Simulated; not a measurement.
# The valence band of Cu3N as photoemission sees it, part 2 of 3

Wanted: projected DOS of Cu3N, weighted into photoemission and X-ray emission spectra, at several levels of theory.

DFT, PBEsol, plane-wave PAW, default files, scalar-relativistic (the session's first sound run).

So far: The structure; Self-consistent run, DOS and bands.

The database entry behind the starting cell differs from later determinations by our own check (0.1 to 0.3 % short, probably kX units), so it need not match the best structure at ambient conditions.

### Step 2. Self-consistent run, DOS and bands (continued)

How the area divides among the shells (%):

```csv
shell,60 eV,1253.6 eV,1486.7 eV,5414.7 eV
Cu 4s,0.2,2.1,2.7,19.8
Cu 3d,89.3,94.1,93.1,70.2
N 2s,2.0,3.2,3.6,9.3
N 2p,8.5,0.5,0.5,0.4
```

At this lattice the functional leaves a pressure of -4.1 GPa, which narrows the bands against the functional's own equilibrium. The starting moments died away, so the state found is non-magnetic. At the Fermi level the DOS is 0.01 states/eV a cell, a small value.

### Step 3. With a Hubbard U

This step: DFT, PBEsol+U, plane-wave PAW, default files, scalar-relativistic.

Semilocal functionals spread d and f electrons too much; a Hubbard U localises them.

Input file input.yaml:

```yaml
crystal:
  lattice:
    - [3.807, 0.0, 0.0]
    - [0.0, 3.807, 0.0]
    - [0.0, 0.0, 3.807]
  atoms:
    - { symbol: Cu, position: [0.0, 0.0, 0.5], spin: 0.6 }
    - { symbol: Cu, position: [0.0, 0.5, 0.0], spin: -0.6 }
    - { symbol: Cu, position: [0.5, 0.0, 0.0], spin: 0.6 }
    - { symbol: "N", position: [0.0, 0.0, 0.0] }
magnetization:
  spin_polarized: true
kpoints:
  mp_grid: { grid: [8, 8, 8] }
  band_path:
    path:
      - [[0.0, 0.0, 0.0], [0.0, 0.5, 0.0], [0.5, 0.5, 0.0], [0.0, 0.0, 0.0], [0.5, 0.5, 0.5], [0.0, 0.5, 0.0]]
      - [[0.5, 0.5, 0.5], [0.5, 0.5, 0.0]]
    npoints: 15
scf:
  occupations: { method: fermi_dirac, width: 0.02 }
  n_extra_bands: 12
hamiltonian:
  xc: pbesol
  pseudopotentials: { kind: paw }
  hubbard: [{ species: Cu, l: d, u_eff: 6 }]
output:
  forces: true
  stress: true
  dos:
    projected: true
    de: 0.05
    e_range: [-30, 12]
    nscf_kmesh: { grid: [12, 12, 12] }
  fatbands: true
```

Command:

```sh
> dft run input.yaml --threads 2 --pin off --max-ram 4096MiB --backend cpu --events-out ev --progress --plain --runs-dir out
```

Numbers of over 12 decimals in the logs are rounded to 6 here.

What it wrote:

```text
Cu: projections on atomic orbitals take those of the free atom [Ne] 3s2 3p6 3d10 4s1, of charge +0.00 (hamiltonian.pseudopotentials.projection_atoms); the dataset's partial waves leave at most 2.0e-6 of an orbital's norm unspanned inside its sphere
N: projections on atomic orbitals take those of the free atom [He] 2s2 2p3, of charge +0.00 (hamiltonian.pseudopotentials.projection_atoms); the dataset's partial waves leave at most 9.3e-9 of an orbital's norm unspanned inside its sphere
[...]
Crystal: 4 atoms, lattice volume = 55.176 Å³
Basis set: ecut = 420 eV, 1045 PW (Γ), exchange–correlation on 54×54×54 points (8 copies of the dense FFT grid, shifted against one another)
Bands: 43, of which v1, the nominal top of the filled ones, is band 31 counted from 1 (30 counted from 0)
Symmetry: 16 space group operations
[...]
k-points: 75 of 512
[...]
Starting moments: Σ|m| = 1.8 μB on 3 of 4 sites
[...]
iter 1 solved again at ethr=2.86e-3 eV; its pass at ethr=3.10e-3 eV (dr2=1.77e0 eV) is discarded
[...]
SCF iter  15: F=-20141.540704 eV  HF=-20141.540704 eV  |F-HF|=1.31e-8  |Δ(HF+E_count)|=   7.53e-9  Δρ=2.18e-6 (↑2.18e-6 ↓2.09e-6)  dr2=1.30e-8  dr2_m=1.04e-11  M=0.000 μB ∫|m|=0.000 μB  ethr=1.61e-10  ⟨swp⟩=8.5  Hψ=26903  notcnv=0
SCF 1 converged in 15 iterations: F = -20141.540704 eV  dr2 = 1.30e-8
[...]
NSCF: frozen V_eff on 92 k-points
[...]
SCF converged after 15 iterations
Magnetization: 0.0000 μB (31.0000 up, 31.0000 down)
Absolute magnetization: 0.0000 μB (∫|ρ↑−ρ↓|, with the PAW one-centre terms)
[...]
Per-site moments (μB) at R_I (Å): [(5.553338548885355e-7, 0.78519375), (9.861096263686609e-8, 0.78519375), (5.553338552416171e-7, 0.78519375), (9.342462821340602e-7, 0.78519375)]
Free energy (F): -20141.540704 eV
[...]
Internal energy: -20141.540704 eV  (E = F + TS)
E sigma→0 (E₀):  -20141.540704 eV
Fermi energy:    10.682406 eV
[...]
--- Stress (GPa, compression-positive) ---
       -0.444664       0.000000       0.000000
        0.000000      -0.444684       0.000000
        0.000000       0.000000      -0.444664
  P = ⅓ Tr σ = -0.4447 GPa (-4.447 kbar)
--- Band table (eV; the first three rows and the last of 150) ---
  k-point 0 ↑: bands = [... 27 lower, 6.9275, 6.9750, 6.9750, 6.9750, 11.5966, 16.4557, 16.4557, 17.6494, ... 8 higher]
  k-point 1 ↑: bands = [... 27 lower, 6.9751, 7.2238, 7.3399, 7.3399, 11.8108, 15.6801, 16.5527, 17.7315, ... 8 higher]
  k-point 2 ↑: bands = [... 27 lower, 6.9752, 7.3881, 7.9027, 7.9027, 12.2149, 14.7796, 16.8551, 17.9508, ... 8 higher]
  k-point 74 ↓: bands = [... 27 lower, 6.8870, 10.1624, 10.1624, 10.1624, 11.8471, 11.8471, 11.8471, 17.2007, ... 8 higher]
Occupation matrices written to <dir>
```

The job ended after 41 s (2 threads of Arm Neoverse V2, shared host; peak memory 0.76 GiB).

This step gave:

```yaml
free_energy: -20141.5407 eV
fermi_energy: 10.68 eV
pressure: -0.4447 GPa
gap_on_the_k_mesh: 1.040 eV
zero_of_energy: valence-band maximum
share_of_occupied_states_in_no_projected_shell: 0.0066 of the occupied states in the window
gap_on_the_path: 1.040 eV
least_direct_gap_on_the_path: 1.606 eV
valence_top_on_path: 0 eV
```

Electronic bands along the path, in eV, zero at the valence-band maximum; # counts the bands kept:

```csv
point,up #16,up #17,up #18,up #19,down #16,down #17,down #18,down #19
Γ,-3.19,-3.19,-3.19,1.43,-3.19,-3.19,-3.19,1.43
X,-3.19,-1.66,-1.66,2.27,-3.19,-1.66,-1.66,2.27
M,-1.40,-1.40,-0.72,1.04,-1.40,-1.40,-0.72,1.04
Γ,-3.19,-3.19,-3.19,1.43,-3.19,-3.19,-3.19,1.43
R,0.00,0.00,0.00,1.69,0.00,0.00,0.00,1.69
X,-3.19,-1.66,-1.66,2.27,-3.19,-1.66,-1.66,2.27
jump to R,0.00,0.00,0.00,1.69,0.00,0.00,0.00,1.69
M,-1.40,-1.40,-0.72,1.04,-1.40,-1.40,-0.72,1.04
```

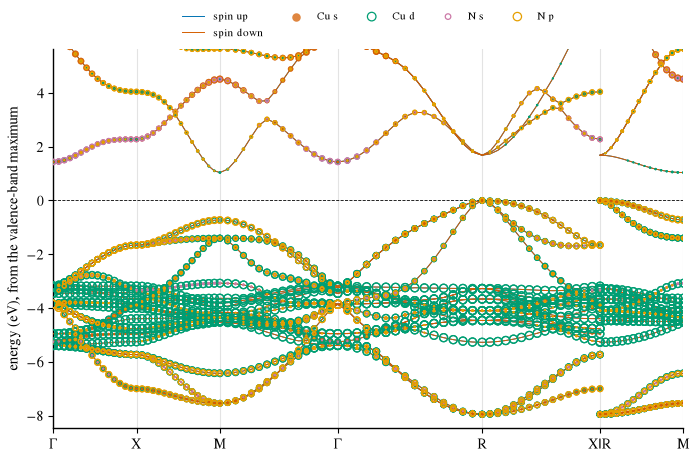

Electronic bands along the path; the two colours are the two spins; dots are coloured as in the legend, and their area grows with the weight.

### Step 4. With LDA

This step: DFT, LDA, plane-wave PAW, default files, scalar-relativistic.

The run is repeated with LDA on the same cell, to see how much the levels hang on the functional.

input.yaml, as its differences from that of step 3:

```diff
@@ -23,5 +23,4 @@
 hamiltonian:
-  xc: pbesol
+  xc: lda
   pseudopotentials: { kind: paw }
-  hubbard: [{ species: Cu, l: d, u_eff: 6 }]
 output:
```

What it wrote:

```text
[...]
Crystal: 4 atoms, lattice volume = 55.176 Å³
Basis set: ecut = 420 eV, 1045 PW (Γ)
Bands: 43, of which v1, the nominal top of the filled ones, is band 31 counted from 1 (30 counted from 0)
Symmetry: 16 space group operations
[...]
k-points: 75 of 512
[...]
Starting moments: Σ|m| = 1.8 μB on 3 of 4 sites
[...]
SCF iter   1: F=—  HF=-20040.578536 eV  |F-HF|=—  |Δ(HF+E_count)|=         —  Δρ=9.57e-2 (↑9.57e-2 ↓7.04e-2)  dr2=6.13e0  dr2_m=1.59e0  M=0.043 μB ∫|m|=0.341 μB  β_m=0.30  ethr=3.10e-3  ⟨swp⟩=5.5  Hψ=23735  notcnv=0  defer=14
[...]
spin=Collinear: Kerker preconditioning applied to the charge; magnetization (m = ρ↑ − ρ↓) channel mixes plain (no charge-response kernel on spin).
SCF iter   2: F=—  HF=-20039.948227 eV  |F-HF|=—  |Δ(HF+E_count)|=   6.30e-1  Δρ=4.88e-2 (↑4.88e-2 ↓4.57e-2)  dr2=4.71e-1  dr2_m=9.99e-1  M=0.001 μB ∫|m|=0.220 μB  β_m=0.30  ethr=3.10e-3  ⟨swp⟩=2.4  Hψ=11092  notcnv=0  defer=750
[...]
SCF iter  16: F=-20039.814260 eV  HF=-20039.814260 eV  |F-HF|=1.53e-10  |Δ(HF+E_count)|=   1.45e-9  Δρ=6.42e-7 (↑4.67e-7 ↓6.42e-7)  dr2=4.71e-10  dr2_m=3.31e-11  M=0.000 μB ∫|m|=0.000 μB  ethr=2.37e-11  ⟨swp⟩=3.0  Hψ=14495  notcnv=0
SCF 1 converged in 16 iterations: F = -20039.814260 eV  dr2 = 4.71e-10
[...]
SCF converged after 16 iterations
Magnetization: 0.0000 μB (31.0000 up, 31.0000 down)
Absolute magnetization: 0.0000 μB (∫|ρ↑−ρ↓|, with the PAW one-centre terms)
[...]
Per-site moments (μB) at R_I (Å): [(-8.884799487665711e-7, 0.78519375), (2.0132733323213312e-7, 0.78519375), (-8.884799486053189e-7, 0.78519375), (-3.3701204429563655e-7, 0.78519375)]
Free energy (F): -20039.814260 eV
[...]
Internal energy: -20039.814233 eV  (E = F + TS)
E sigma→0 (E₀):  -20039.814247 eV
Entropy (-TS):   -0.000027 eV (-0.007 meV/atom)
Fermi energy:    10.933758 eV
[...]
--- Stress (GPa, compression-positive) ---
       -8.677325       0.000000       0.000000
        0.000000      -8.677336       0.000000
        0.000000       0.000000      -8.677325
  P = ⅓ Tr σ = -8.6773 GPa (-86.773 kbar)
--- Band table (eV; the first three rows and the last of 150) ---
  k-point 0 ↑: bands = [... 27 lower, 9.0219, 9.0219, 9.0219, 9.0631, 11.9024, 16.0616, 16.0616, 17.3971, ... 8 higher]
  k-point 1 ↑: bands = [... 27 lower, 9.0219, 9.0236, 9.0657, 9.0657, 12.0765, 15.3665, 16.1548, 17.4728, ... 8 higher]
  k-point 2 ↑: bands = [... 27 lower, 8.9102, 9.0221, 9.1941, 9.1941, 12.3887, 14.5630, 16.4462, 17.6716, ... 8 higher]
  k-point 74 ↓: bands = [... 27 lower, 8.9791, 10.8395, 10.8395, 10.8395, 11.6125, 11.6125, 11.6125, 17.0560, ... 8 higher]
```

Elapsed: 40 s, on 2 threads; peak memory 0.59 GiB; 79 s of CPU time.

This step gave:

```
free energy                                    : -20039.8143 eV
Fermi energy                                   : 10.93 eV
gap by band count                              : 0.1883 eV
pressure                                       : -8.677 GPa
zero of energy                                 : Fermi level
share of occupied states in no projected shell : 0.0084 of the occupied states in the window
DOS at the Fermi level                         : 0.001 states/eV/cell
```

Electronic bands along the path, in eV, zero at the Fermi level; # counts the bands kept:

```csv
point,up #16,up #17,up #18,up #19,down #16,down #17,down #18,down #19
Γ,-1.91,-1.91,-1.87,0.97,-1.91,-1.91,-1.87,0.97
X,-1.91,-1.51,-1.51,1.50,-1.91,-1.51,-1.51,1.50
M,-1.16,-1.16,-0.78,0.09,-1.16,-1.16,-0.78,0.09
Γ,-1.91,-1.91,-1.87,0.97,-1.91,-1.91,-1.87,0.97
R,-0.10,-0.10,-0.10,0.68,-0.10,-0.10,-0.10,0.68
X,-1.91,-1.51,-1.51,1.50,-1.91,-1.51,-1.51,1.50
jump to R,-0.10,-0.10,-0.10,0.68,-0.10,-0.10,-0.10,0.68
M,-1.16,-1.16,-0.78,0.09,-1.16,-1.16,-0.78,0.09
```

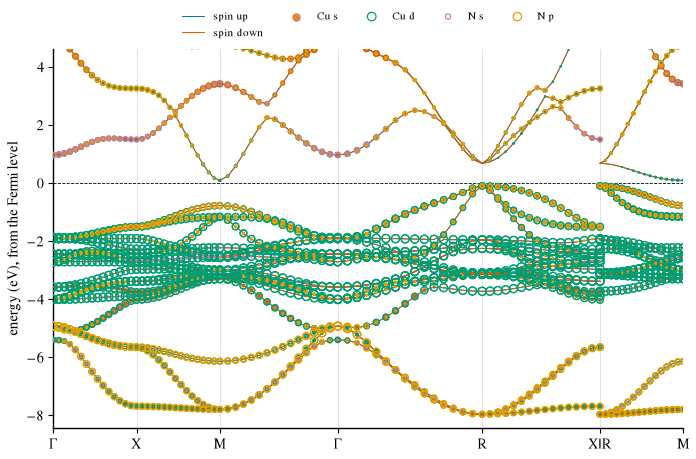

Electronic bands along the path; the two colours are the two spins; dots are coloured as in the legend, and their area grows with the weight.

The two runs compared:

```csv
quantity,this run,base run,difference
DOS at the Fermi level (states/eV/cell),0.001,0.0057,-0.0047
```

The starting moments have collapsed: the run ends non-magnetic.

### Step 5. A coarser DOS mesh

This step: DFT, PBEsol, plane-wave PAW, default files, scalar-relativistic.

A coarser mesh is cheaper; this run shows what it does to the DOS. The DOS is also smeared by Gaussians here, in place of tetrahedra.

input.yaml, the sections that differ from step 4:

```yaml
kpoints:
  mp_grid: { grid: [8, 8, 8] }
hamiltonian:
  xc: pbesol
  pseudopotentials: { kind: paw }
output:
  forces: true
  stress: true
  dos:
    projected: true
    de: 0.05
    e_range: [-30, 12]
    nscf_kmesh: { grid: [4, 4, 4] }
    method: { smearing: { sigma: 0.1, scheme: gaussian } }
# crystal, magnetization, scf: as in step 4
```

What it wrote:

```text
[...]
Crystal: 4 atoms, lattice volume = 55.176 Å³
Basis set: ecut = 420 eV, 1045 PW (Γ), exchange–correlation on 54×54×54 points (8 copies of the dense FFT grid, shifted against one another)
Bands: 43, of which v1, the nominal top of the filled ones, is band 31 counted from 1 (30 counted from 0)
Symmetry: 16 space group operations
[...]
k-points: 75 of 512
[...]
Starting moments: Σ|m| = 1.8 μB on 3 of 4 sites
[...]
SCF iter   1: F=—  HF=-20144.336124 eV  |F-HF|=—  |Δ(HF+E_count)|=         —  Δρ=9.42e-2 (↑9.42e-2 ↓6.93e-2)  dr2=5.99e0  dr2_m=1.57e0  M=0.038 μB ∫|m|=0.348 μB  β_m=0.30  ethr=3.10e-3  ⟨swp⟩=5.4  Hψ=23668  notcnv=0  defer=12
[...]
SCF iter  17: F=-20143.646438 eV  HF=-20143.646438 eV  |F-HF|=2.18e-11  |Δ(HF+E_count)|=  6.62e-10  Δρ=1.56e-7 (↑1.56e-7 ↓1.18e-7)  dr2=2.61e-11  dr2_m=4.88e-12  M=0.000 μB ∫|m|=0.000 μB  ethr=1.46e-12  ⟨swp⟩=2.1  Hψ=11608  notcnv=0
SCF 1 converged in 17 iterations: F = -20143.646438 eV  dr2 = 2.61e-11
[...]
SCF converged after 17 iterations
Magnetization: 0.0000 μB (31.0000 up, 31.0000 down)
Absolute magnetization: 0.0000 μB (∫|ρ↑−ρ↓|, with the PAW one-centre terms)
[...]
Per-site moments (μB) at R_I (Å): [(-2.986842371870084e-7, 0.78519375), (-6.385577852967665e-8, 0.78519375), (-2.9868423725460094e-7, 0.78519375), (-2.76906476356369e-7, 0.78519375)]
Free energy (F): -20143.646438 eV
[...]
Internal energy: -20143.646339 eV  (E = F + TS)
E sigma→0 (E₀):  -20143.646388 eV
Entropy (-TS):   -0.000098 eV (-0.025 meV/atom)
Fermi energy:    11.169866 eV
[...]
--- Stress (GPa, compression-positive) ---
       -4.068421       0.000000       0.000000
        0.000000      -4.068418       0.000000
        0.000000       0.000000      -4.068421
  P = ⅓ Tr σ = -4.0684 GPa (-40.684 kbar)
--- Band table (eV; the first three rows and the last of 150) ---
  k-point 0 ↑: bands = [... 27 lower, 9.2887, 9.2887, 9.2887, 9.3388, 12.1072, 16.3429, 16.3429, 17.6437, ... 8 higher]
  k-point 1 ↑: bands = [... 27 lower, 9.2888, 9.2994, 9.3314, 9.3314, 12.2820, 15.6273, 16.4368, 17.7187, ... 8 higher]
  k-point 2 ↑: bands = [... 27 lower, 9.1865, 9.2890, 9.4566, 9.4566, 12.5983, 14.8022, 16.7311, 17.9140, ... 8 higher]
  k-point 74 ↓: bands = [... 27 lower, 9.2507, 11.1080, 11.1080, 11.1080, 11.8235, 11.8235, 11.8235, 17.1683, ... 8 higher]
```

The job ended after 19 s (2 threads; peak memory 0.5 GiB; 37 s of CPU time).

Numbers from this step:

| Property | Result |
| --- | --- |
| free energy | -20143.6464 eV |
| Fermi energy | 11.17 eV |
| gap by band count | 0.1236 eV |
| pressure | -4.068 GPa |
| share of occupied states in no projected shell | 0.0082 of the occupied states in the window |
| DOS at the Fermi level | 0.6816 states/eV/cell |

Maxima picked by a test of local sharpness, so broad peaks and shoulders can be missing; peaks within 0.45 eV of a curve's cut are left out. Valence peaks, by row:

```csv
photon energy (eV),binding energy (eV),height (% of the maximum within 13 eV),main shell,its share (%)
60,16.3,5.333,N 2s,83.17
60,6.85,19.38,N 2p,62.08
60,2.55,100,Cu 3d,98.75
400,6.9,7.889,Cu 3d,88.79
400,2.55,100,Cu 3d,99.72
1487,16.3,7.274,N 2s,79.74
1487,6.85,8.83,Cu 3d,78.44
1487,2.55,100,Cu 3d,98.69
5415,16.35,29.5,N 2s,73.07
5415,6.85,20.21,Cu 4s,60.26
5415,2.55,100,Cu 3d,88.29
```

Spectra as before, but with a recipe of its own (widths, and in some runs the light), which changes peak heights and what is resolved: Gaussian 0.6 eV, Lorentzian 0.2 eV plus 0.05 times the binding energy, linear light, analyser at 30°, Fermi edge at 20 K; some photon energies differ too.

The two runs compared:

```csv
quantity,this run,base run,difference
DOS at the Fermi level (states/eV/cell),0.6816,0.0057,0.676
```

The starting moments have collapsed: the run ends non-magnetic.

(Continued in part 3 of 3.)

[Logs are printed without paths, hosts, clocks, repeated set-up lines and the standing remarks that a program may print on its own settings, such as how far it seeks lower states.]

[Hosts, paths, dates, database ids (printed as entryN), source tags and the programs' standing remarks are cut or masked in the printed files.]

[Maps of the electrostatic potential energy from the program leave out the sawtooth potential of an applied field or a dipole correction, so their vacuum need not be flat; work functions include it.]

[Peak lists hold at most the 14 tallest peaks of each spectrum; further lines can be left out.]
